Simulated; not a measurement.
# Run report: C2H8SSi, single-point calculation

C2H8SSi, computed with RKS HSE06-d3bj/6-31G*.

Some settings of this run were made unusual or wrong on purpose. The geometry comes from this level: PBE0-D4/def2-TZVP.

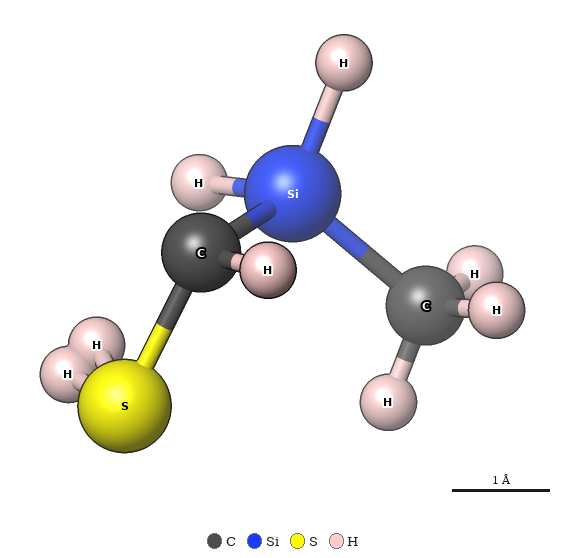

*The structure as given in the input (ball-and-stick view, seen at an oblique angle).*

Bond lengths as drawn: C–H 1.09 Å, C–S 1.81 Å, C–Si 1.87 to 1.88 Å, H–H 0.42 Å, H–S 1.34 to 1.39 Å and H–Si 1.49 Å.

Outcome:

- outcome: converged
- total energy: −20893.6113 eV
- mean-field energy: −20893.4066 eV
- dispersion energy: −0.2047 eV
- largest force (length of the vector): 43.964 eV/Å
- dipole moment: 2.59 D
- hardware: 4 threads of Arm Neoverse V2, 23 GiB of memory available, shared host
- wall time: 1.1 s (CPU time 3.2 s)
- peak memory: 0.5 GiB

What went wrong:

A setting was made wrong on purpose: two atoms are placed far too close. The program still converged; that alone doesn't make its numbers results for the intended system.

Input file:
```yaml
crystal:
  periodic: [false, false, false]
  atoms:
    - {symbol: C, position_ang: [-1.139853, 1.257353, -0.111155]}
    - {symbol: Si, position_ang: [-0.069360, 0.065912, 0.844697]}
    - {symbol: C, position_ang: [1.315806, -0.617781, -0.229139]}
    - {symbol: S, position_ang: [0.672495, -1.569365, -1.633212]}
    - {symbol: H, position_ang: [-1.539952, 0.776220, -1.005876]}
    - {symbol: H, position_ang: [-1.976630, 1.604212, 0.499191]}
    - {symbol: H, position_ang: [-0.563181, 2.131844, -0.422467]}
    - {symbol: H, position_ang: [-0.873686, -1.093844, 1.325437]}
    - {symbol: H, position_ang: [0.526448, 0.738753, 2.035674]}
    - {symbol: H, position_ang: [1.873726, 0.210371, -0.675008]}
    - {symbol: H, position_ang: [-0.177119, -2.043818, -0.637976]}
    - {symbol: H, position_ang: [-0.177119, -2.343818, -0.937976]}
basis:
  gaussian: {orbitals: "6-31G*"}
hamiltonian: {xc: {name: HSE06}, dispersion: d3bj}
scf: {lower_state_search: off}
output: {forces: true}
```

Command:
```bash
dft run in.yaml --threads 4 --pin off --events-out ev --progress --plain --max-ram 10444MiB
```

The program's output:
```
Functional definition: HSE06
  name "HSE06"
  cite "Heyd, Scuseria & Ernzerhof, J. Chem. Phys. 118, 8207 (2003) doi:10.1063/1.1564060"
  cite "Krukau, Vydrov, Izmaylov & Scuseria, J. Chem. Phys. 125, 224106 (2006) doi:10.1063/1.2404663"
  cite "Heyd & Scuseria, J. Chem. Phys. 120, 7274 (2004) doi:10.1063/1.1668634"
  cite "Ernzerhof & Perdew, J. Chem. Phys. 109, 3313 (1998) doi:10.1063/1.476928"
  cite "Perdew, Burke & Ernzerhof, Phys. Rev. Lett. 77, 3865 (1996) doi:10.1103/PhysRevLett.77.3865"
  parent pbe
  parameter a = 0.25
  parameter omega = 0.11/bohr
  # The whole range is PBE's own exchange, as in plane waves. The composition of these papers is wPBEh.
  exchange = pbe_x - a*pbe_x_sr(omega) + a*exact_x_sr(omega)
  correlation = pbe_c
these checks for a lower state are left out or cut short: stability, starts, cluster_reference, orbital_swaps, neighbouring_geometries, increment
875 factors; integrals over basis functions are off by at most 5.8e-4 eV
124 factors; integrals over basis functions are off by at most 3.4e-7 eV
mean field evaluation 1: about -20884.1148 eV, gradient 5.9e1 eV
mean field evaluation 2: about -20850.5827 eV, gradient 1.1e2 eV
mean field evaluation 4: about -20892.7621 eV, gradient 8.4e0 eV
mean field evaluation 8: about -20893.0262 eV, gradient 6.7e-1 eV
mean field evaluation 16: about -20893.4066 eV, gradient 3.1e-4 eV
mean field -20893.40661754 eV, -767.8185311349 hartree, gradient 9.4e-6 eV, S^2 0.000000; 0 other end points of the search recorded, 0 dependent functions left out
the calculation of the forces begins
reference -20893.40664998 eV, -767.8185323271 hartree; 25, 25 occupied and 59, 59 virtual orbitals, 875 factors
Total energy: -20893.61132178 eV, -767.8260538769 hartree
Atom 0 at    -1.139853     1.257353    -0.111155 Å, force    -0.582257     0.163013     0.305454 eV/Å
Atom 1 at    -0.069360     0.065912     0.844697 Å, force     0.959324     0.432515    -0.587424 eV/Å
Atom 2 at     1.315806    -0.617781    -0.229139 Å, force    -0.949600    -0.073340     0.423944 eV/Å
Atom 3 at     0.672495    -1.569365    -1.633212 Å, force     4.664012     4.736035    -5.224099 eV/Å
Atom 4 at    -1.539952     0.776220    -1.005876 Å, force    -0.065965    -0.014575    -0.127244 eV/Å
Atom 5 at    -1.976630     1.604212     0.499191 Å, force    -0.235092     0.160857    -0.068152 eV/Å
Atom 6 at    -0.563181     2.131844    -0.422467 Å, force     0.086754     0.016247    -0.005886 eV/Å
Atom 7 at    -0.873686    -1.093844     1.325437 Å, force    -0.178751    -0.288264    -0.042097 eV/Å
Atom 8 at     0.526448     0.738753     2.035674 Å, force    -0.008278    -0.058784     0.013779 eV/Å
Atom 9 at     1.873726     0.210371    -0.675008 Å, force     0.840916    -0.496613    -0.014719 eV/Å
Atom 10 at    -0.177119    -2.043818    -0.637976 Å, force    -2.240258    28.957827    33.003290 eV/Å
Atom 11 at    -0.177119    -2.343818    -0.937976 Å, force    -2.290806   -33.534919   -27.676846 eV/Å
Dipole moment:    -0.421569    -0.184454    -0.282468 e Å
Checks for a lower state left out: stability, starts, cluster_reference, orbital_swaps, neighbouring_geometries, increment
```
